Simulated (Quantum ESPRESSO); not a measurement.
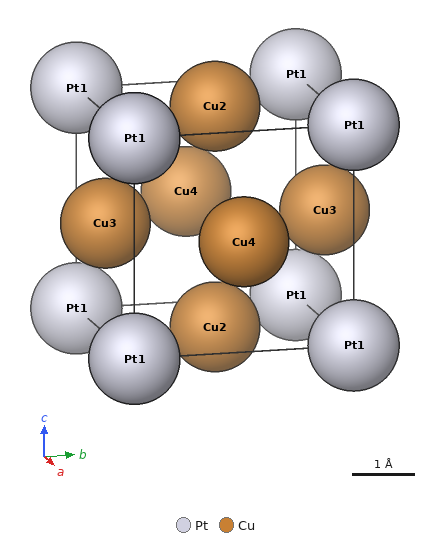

Figure 1. The input geometry (spheres-only view of the cell of the calculation, seen slightly off an axis; atoms are numbered from 1 in the order of the input). An atom can appear more than once, as a periodic image.

Cu$_{3}$Pt: band-structure run (part 1 of 2)

System: Cu$_{3}$Pt (4 atoms in the cell).
Method: Kohn-Sham DFT of a periodic cell, PBEsol, GBRV 1.5 PBEsol, no spin polarisation (Quantum ESPRESSO 7.5).

The structure derives from an entry of the Crystallography Open Database.

## The program's output
```
This program is part of the open-source Quantum ESPRESSO suite
     for quantum simulation of materials; please cite
         "P. Giannozzi et al., J. Phys.:Condens. Matter 21 395502 (2009);
         "P. Giannozzi et al., J. Phys.:Condens. Matter 29 465901 (2017);
         "P. Giannozzi et al., J. Chem. Phys. 152 154105 (2020);
          URL
     in publications or presentations arising from this work. More details at

     Message from routine setup:
     using ibrav=0 with symmetry is DISCOURAGED, use correct ibrav instead

     K-points division:     npool     =       2
     Subspace diagonalization in iterative solution of the eigenvalue problem:
     a serial algorithm will be used

     G-vector sticks info
     --------------------
     sticks:   dense  smooth     PW     G-vecs:    dense   smooth      PW
     Sum        1757     877    261                55179    19549    3119

     Using Slab Decomposition

     bravais-lattice index     =            0
     lattice parameter (alat)  =       7.0109  a.u.
     unit-cell volume          =     344.6024 (a.u.)^3
     number of atoms/cell      =            4
     number of atomic types    =            2
     number of electrons       =        73.00
     number of Kohn-Sham states=           48
     kinetic-energy cutoff     =      56.0000  Ry
     charge density cutoff     =     448.0000  Ry
     scf convergence threshold =      8.0E-10
     mixing beta               =       0.5000
     number of iterations used =            8  plain     mixing
     Exchange-correlation= SLA  PW   PSX  PSC
                           (   1   4  10   8   0   0   0)

     celldm(1)=   7.010884  celldm(2)=   0.000000  celldm(3)=   0.000000
     celldm(4)=   0.000000  celldm(5)=   0.000000  celldm(6)=   0.000000

     crystal axes: (cart. coord. in units of alat)
               a(1) = (   1.000000   0.000000   0.000000 )
               a(2) = (   0.000000   1.000000   0.000000 )
               a(3) = (   0.000000   0.000000   1.000000 )

     reciprocal axes: (cart. coord. in units 2 pi/alat)
               b(1) = (  1.000000  0.000000  0.000000 )
               b(2) = (  0.000000  1.000000  0.000000 )
               b(3) = (  0.000000  0.000000  1.000000 )

     PseudoPot. # 1 for Pt read from file:
     pt_pbesol_v1.4.uspp.F.UPF
     Pseudo is Ultrasoft + core correction, Zval = 16.0
     Generated by new atomic code, or converted to UPF format
     Using radial grid of  985 points,  6 beta functions with:
                l(1) =   0
                l(2) =   0
                l(3) =   1
                l(4) =   1
                l(5) =   2
                l(6) =   2
     Q(r) pseudized with  8 coefficients,  rinner =    1.300   1.300   1.300
                                                       1.300   1.300

     PseudoPot. # 2 for Cu read from file:
     cu_pbesol_v1.2.uspp.F.UPF
     Pseudo is Ultrasoft + core correction, Zval = 19.0
     Generated by new atomic code, or converted to UPF format
     Using radial grid of  867 points,  6 beta functions with:
                l(1) =   0
                l(2) =   0
                l(3) =   1
                l(4) =   1
                l(5) =   2
                l(6) =   2
     Q(r) pseudized with  8 coefficients,  rinner =    1.150   1.150   1.150
                                                       1.150   1.150

     atomic species   valence    mass     pseudopotential
     Pt               16.00   195.08400     Pt( 1.00)
     Cu               19.00    63.54600     Cu( 1.00)

     48 Sym. Ops., with inversion, found

   Cartesian axes

     site n.     atom                  positions (alat units)
         1        Pt     tau(   1) = (   0.0000000   0.0000000   0.0000000  )
         2        Cu     tau(   2) = (   0.5000000   0.5000000   0.0000000  )
         3        Cu     tau(   3) = (   0.5000000   0.0000000   0.5000000  )
         4        Cu     tau(   4) = (   0.0000000   0.5000000   0.5000000  )

     number of k points=    20  Fermi-Dirac smearing, width (Ry)=  0.0037
                       cart. coord. in units 2pi/alat
        k(    1) = (   0.0000000   0.0000000   0.0000000), wk =   0.0058309
        k(    2) = (   0.0000000   0.0000000   0.1428571), wk =   0.0349854
        k(    3) = (   0.0000000   0.0000000   0.2857143), wk =   0.0349854
        k(    4) = (   0.0000000   0.0000000   0.4285714), wk =   0.0349854
        k(    5) = (   0.0000000   0.1428571   0.1428571), wk =   0.0699708
        k(    6) = (   0.0000000   0.1428571   0.2857143), wk =   0.1399417
        k(    7) = (   0.0000000   0.1428571   0.4285714), wk =   0.1399417
        k(    8) = (   0.0000000   0.2857143   0.2857143), wk =   0.0699708
        k(    9) = (   0.0000000   0.2857143   0.4285714), wk =   0.1399417
        k(   10) = (   0.0000000   0.4285714   0.4285714), wk =   0.0699708
        k(   11) = (   0.1428571   0.1428571   0.1428571), wk =   0.0466472
        k(   12) = (   0.1428571   0.1428571   0.2857143), wk =   0.1399417
        k(   13) = (   0.1428571   0.1428571   0.4285714), wk =   0.1399417
        k(   14) = (   0.1428571   0.2857143   0.2857143), wk =   0.1399417
        k(   15) = (   0.1428571   0.2857143   0.4285714), wk =   0.2798834
        k(   16) = (   0.1428571   0.4285714   0.4285714), wk =   0.1399417
        k(   17) = (   0.2857143   0.2857143   0.2857143), wk =   0.0466472
        k(   18) = (   0.2857143   0.2857143   0.4285714), wk =   0.1399417
        k(   19) = (   0.2857143   0.4285714   0.4285714), wk =   0.1399417
        k(   20) = (   0.4285714   0.4285714   0.4285714), wk =   0.0466472

     Dense  grid:    55179 G-vectors     FFT dimensions: (  48,  48,  48)

     Smooth grid:    19549 G-vectors     FFT dimensions: (  36,  36,  36)

     Check: negative core charge=   -0.000002

     Initial potential from superposition of free atoms

     starting charge      69.5000, renormalised to      73.0000

     negative rho (up, down):  1.920E-01 0.000E+00
     Starting wfcs are   51 randomized atomic wfcs

     Self-consistent Calculation

     iteration #  1     ecut=    56.00 Ry     beta= 0.50
     Davidson diagonalization with overlap
     ethr =  1.00E-02,  avg # of iterations =  4.0

     negative rho (up, down):  1.725E-01 0.000E+00

     total energy              =   -1416.15940584 Ry
     estimated scf accuracy    <      11.45039566 Ry

     iteration #  2     ecut=    56.00 Ry     beta= 0.50
     Davidson diagonalization with overlap
     ethr =  1.00E-02,  avg # of iterations =  3.0

     negative rho (up, down):  1.757E-01 0.000E+00

     total energy              =   -1419.76365213 Ry
     estimated scf accuracy    <       9.44125145 Ry

     iteration #  3     ecut=    56.00 Ry     beta= 0.50
     Davidson diagonalization with overlap
     ethr =  1.00E-02,  avg # of iterations =  2.0

     negative rho (up, down):  1.766E-01 0.000E+00

     total energy              =   -1421.06860651 Ry
     estimated scf accuracy    <       0.27815458 Ry

     iteration #  4     ecut=    56.00 Ry     beta= 0.50
     Davidson diagonalization with overlap
     ethr =  3.81E-04,  avg # of iterations =  2.4

     negative rho (up, down):  1.760E-01 0.000E+00

     total energy              =   -1421.12712562 Ry
     estimated scf accuracy    <       0.05860932 Ry

     iteration #  5     ecut=    56.00 Ry     beta= 0.50
     Davidson diagonalization with overlap
     ethr =  8.03E-05,  avg # of iterations =  2.1

     negative rho (up, down):  1.748E-01 0.000E+00

     total energy              =   -1421.13156846 Ry
     estimated scf accuracy    <       0.00810418 Ry

     iteration #  6     ecut=    56.00 Ry     beta= 0.50
     Davidson diagonalization with overlap
     ethr =  1.11E-05,  avg # of iterations =  3.7

     negative rho (up, down):  1.745E-01 0.000E+00

     total energy              =   -1421.12146311 Ry
     estimated scf accuracy    <       0.04520640 Ry

     iteration #  7     ecut=    56.00 Ry     beta= 0.50
     Davidson diagonalization with overlap
     ethr =  1.11E-05,  avg # of iterations =  3.5

     negative rho (up, down):  1.744E-01 0.000E+00

     total energy              =   -1421.12958526 Ry
     estimated scf accuracy    <       0.00261880 Ry

     iteration #  8     ecut=    56.00 Ry     beta= 0.50
     Davidson diagonalization with overlap
     ethr =  3.59E-06,  avg # of iterations =  1.0

     negative rho (up, down):  1.744E-01 0.000E+00

     total energy              =   -1421.12860780 Ry
     estimated scf accuracy    <       0.00330731 Ry

     iteration #  9     ecut=    56.00 Ry     beta= 0.50
     Davidson diagonalization with overlap
     ethr =  3.59E-06,  avg # of iterations =  2.0

     negative rho (up, down):  1.744E-01 0.000E+00

     total energy              =   -1421.12915349 Ry
     estimated scf accuracy    <       0.00016873 Ry

     iteration # 10     ecut=    56.00 Ry     beta= 0.50
     Davidson diagonalization with overlap
     ethr =  2.31E-07,  avg # of iterations =  1.4

     negative rho (up, down):  1.744E-01 0.000E+00

     total energy              =   -1421.12917236 Ry
     estimated scf accuracy    <       0.00000150 Ry

     iteration # 11     ecut=    56.00 Ry     beta= 0.50
     Davidson diagonalization with overlap
     ethr =  2.06E-09,  avg # of iterations =  3.4

     negative rho (up, down):  1.744E-01 0.000E+00

     total energy              =   -1421.12917338 Ry
     estimated scf accuracy    <       0.00000152 Ry

     iteration # 12     ecut=    56.00 Ry     beta= 0.50
     Davidson diagonalization with overlap
     ethr =  2.06E-09,  avg # of iterations =  2.0

     negative rho (up, down):  1.744E-01 0.000E+00

     total energy              =   -1421.12917361 Ry
     estimated scf accuracy    <       0.00000001 Ry

     iteration # 13     ecut=    56.00 Ry     beta= 0.50
     Davidson diagonalization with overlap
     ethr =  1.79E-11,  avg # of iterations =  4.0

     negative rho (up, down):  1.744E-01 0.000E+00

     total energy              =   -1421.12917362 Ry
     estimated scf accuracy    <          5.3E-09 Ry

     iteration # 14     ecut=    56.00 Ry     beta= 0.50
     Davidson diagonalization with overlap
     ethr =  7.33E-12,  avg # of iterations =  1.1

     negative rho (up, down):  1.744E-01 0.000E+00

     End of self-consistent calculation

          k = 0.0000 0.0000 0.0000 (  2469 PWs)   bands (ev):

   -94.5506 -94.5409 -94.5409 -52.1201 -52.1201 -52.1201 -52.0849 -52.0849
   -52.0849 -52.0655 -52.0655 -52.0655 -34.9464 -34.9464 -34.9464   7.9615
    11.8128  11.8128  12.6904  12.6904  12.6904  12.9096  14.5939  14.5939
    14.5939  15.4904  15.4904  15.9393  16.0865  16.0865  16.0865  16.6043
    16.6043  17.1642  17.1642  17.1642  19.0483  19.0483  19.0483  24.3740
    26.0650  26.0650  28.8022  28.8022  28.8022  31.2343  31.2343  31.2343

          k = 0.0000 0.0000 0.1429 (  2461 PWs)   bands (ev):

   -94.5502 -94.5413 -94.5409 -52.1186 -52.1186 -52.1175 -52.0852 -52.0852
   -52.0849 -52.0683 -52.0667 -52.0667 -34.9479 -34.9465 -34.9465   8.2165
    11.9191  11.9321  12.7628  12.7778  12.7778  12.9761  14.5111  14.6579
    14.6579  15.4206  15.5134  15.8119  15.8119  15.8734  16.0865  16.4341
    16.5187  16.6612  16.6612  17.1550  17.9675  19.8953  19.8953  24.8390
    25.8119  27.1753  28.6492  28.6492  28.6710  30.0477  30.8521  30.8521

          k = 0.0000 0.0000 0.2857 (  2449 PWs)   bands (ev):

   -94.5490 -94.5424 -94.5409 -52.1147 -52.1147 -52.1100 -52.0865 -52.0865
   -52.0851 -52.0760 -52.0692 -52.0692 -34.9515 -34.9465 -34.9465   8.9488
    12.0046  12.2359  12.9586  13.0364  13.0364  13.1981  14.2912  14.8462
    14.8462  15.0883  15.0883  15.2322  15.5572  15.6811  15.7860  16.0807
    16.0807  16.0869  16.3370  16.5067  17.1356  21.4681  21.4681  25.1777
    25.2858  27.3010  27.3010  27.9707  28.4783  30.3358  31.5639  31.5639

          k = 0.0000 0.0000 0.4286 (  2424 PWs)   bands (ev):

   -94.5476 -94.5438 -94.5409 -52.1109 -52.1109 -52.0992 -52.0883 -52.0883
   -52.0870 -52.0852 -52.0712 -52.0712 -34.9543 -34.9465 -34.9465  10.0039
    11.4565  12.5332  13.1838  13.4172  13.4172  13.5727  14.0460  14.3727
    14.3727  15.0139  15.0447  15.1435  15.1435  15.3905  15.6146  15.6146
    15.6568  15.8827  16.0872  16.2039  17.1211  23.2439  23.2439  24.9087
    25.4048  25.4048  25.5394  26.6748  28.3772  33.3719  33.3719  33.5253

          k = 0.0000 0.1429 0.1429 (  2438 PWs)   bands (ev):

   -94.5498 -94.5415 -94.5411 -52.1193 -52.1170 -52.1131 -52.0878 -52.0856
   -52.0830 -52.0721 -52.0679 -52.0661 -34.9481 -34.9477 -34.9465   8.4671
    12.0333  12.0495  12.8139  12.8548  12.8789  13.0381  14.4639  14.6889
    14.7015  15.4028  15.4927  15.5529  15.5986  15.8322  15.9790  16.0080
    16.3963  16.4040  16.5903  16.9290  18.6565  18.9272  20.5507  25.2935
    26.4812  27.2984  27.3649  28.8374  28.9391  30.0159  30.0749  31.3512

          k = 0.0000 0.1429 0.2857 (  2434 PWs)   bands (ev):

   -94.5487 -94.5425 -94.5412 -52.1169 -52.1131 -52.1056 -52.0916 -52.0866
   -52.0815 -52.0783 -52.0707 -52.0679 -34.9513 -34.9478 -34.9465   9.1869
    12.1438  12.3498  12.9966  13.0731  13.1259  13.2448  14.2715  14.8002
    14.8557  14.8865  14.9929  15.1444  15.2817  15.5896  15.6516  15.9237
    16.0720  16.1956  16.2625  16.8594  17.2075  20.1327  21.9726  24.7250
    25.6060  27.0637  27.6495  28.5103  29.6439  30.4658  30.8491  31.2296

          k = 0.0000 0.1429 0.4286 (  2440 PWs)   bands (ev):

   -94.5473 -94.5438 -94.5412 -52.1127 -52.1091 -52.0994 -52.0940 -52.0883
   -52.0865 -52.0786 -52.0730 -52.0708 -34.9540 -34.9478 -34.9465  10.2311
    11.5933  12.6675  13.2281  13.3414  13.4500  13.6354  14.0541  14.2269
    14.3701  14.7518  14.8119  15.1444  15.2867  15.4015  15.5321  15.5959
    15.8800  16.0423  16.0491  16.3287  16.8588  21.5346  23.0975  23.6996
    25.3940  25.7049  27.2134  28.1276  29.6548  31.8476  32.1283  33.5418

          k = 0.0000 0.2857 0.2857 (  2438 PWs)   bands (ev):

   -94.5477 -94.5428 -94.5418 -52.1174 -52.1087 -52.0988 -52.0988 -52.0871
   -52.0828 -52.0770 -52.0746 -52.0674 -34.9513 -34.9507 -34.9465   9.8648
    12.3606  12.6464  13.1383  13.1764  13.3347  13.3489  14.1754  14.4141
    14.5634  14.7111  14.7748  14.9471  15.2209  15.5095  15.6317  15.7750
    16.0540  16.0777  16.1812  16.3924  17.8626  18.6725  22.6685  23.1921
    25.7949  28.1435  28.3155  28.8714  29.2139  30.3445  31.2433  33.4471
```

Run time: the PBEsol band structure behind this (4 atoms in its input) took 1.9 min of wall time on 2 MPI ranks of Arm Neoverse V1. The host was shared with other jobs.
